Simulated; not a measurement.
# MgS: the best doping with electrons

MgS in the cubic space group F4̄3m, with a = 5.648 Å, at 600 K. Bands from the unnamed code (PBEsol, 20 × 20 × 20 k-points) were interpolated to a fine mesh. Transport follows from them with one relaxation time τ for all states and with bands that stay as they are when carriers are added.

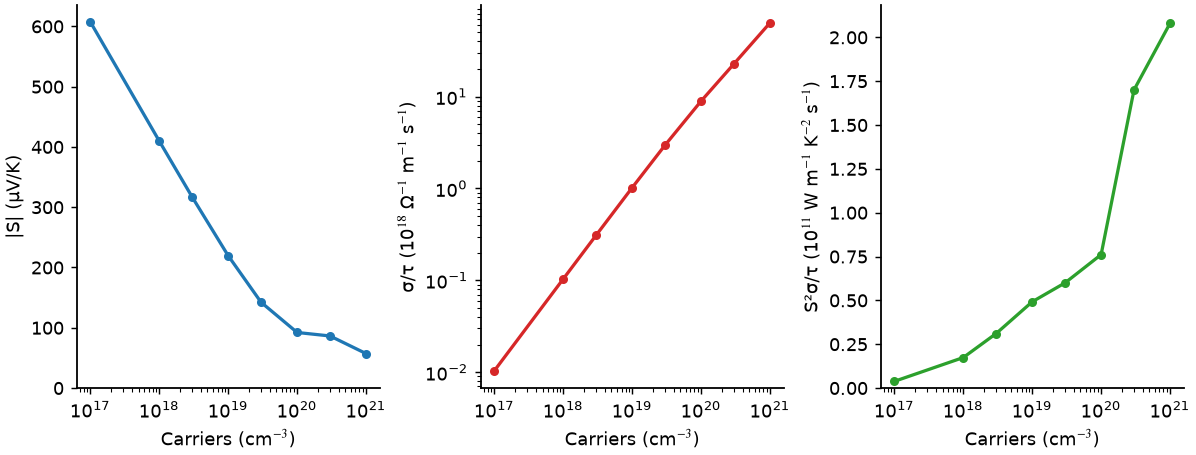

More electrons conduct better but lower |S|; S²σ weighs the two. Here S²σ/τ still rises at 10²¹ cm⁻³, the heaviest doping shown, where |S| is 57 µV/K. To turn this into a power factor one needs τ, which these bands don't give: with τ = 10 fs it would be 21 µW cm⁻¹ K⁻². Dopants may not dissolve in such amounts. This is not the usual form of MgS, which has the space group Fm3̄m.

Unless a measurement is named, the values are calculated.

Wall times in the study that this comes from, which may hold more runs than are used here (unnamed code, PBEsol, MgS, 2 atoms, k-mesh 6×6×6, cutoff 420 eV), all on 4 threads of Arm Neoverse V2, shared host:

| run | dense mesh | runs | wall time |
| --- | --- | --- | --- |
| SCF | – | 2 | 0.37 to 0.46 s each |
| SCF, dense-mesh levels and bands, from a saved state | 20×20×20 | 1 | 2.6 s |
| SCF and states at listed k-points, from a saved state | – | 1 | 1.7 s |

Each time is that of one step. Some steps read the files of earlier runs, which need not all be listed here.
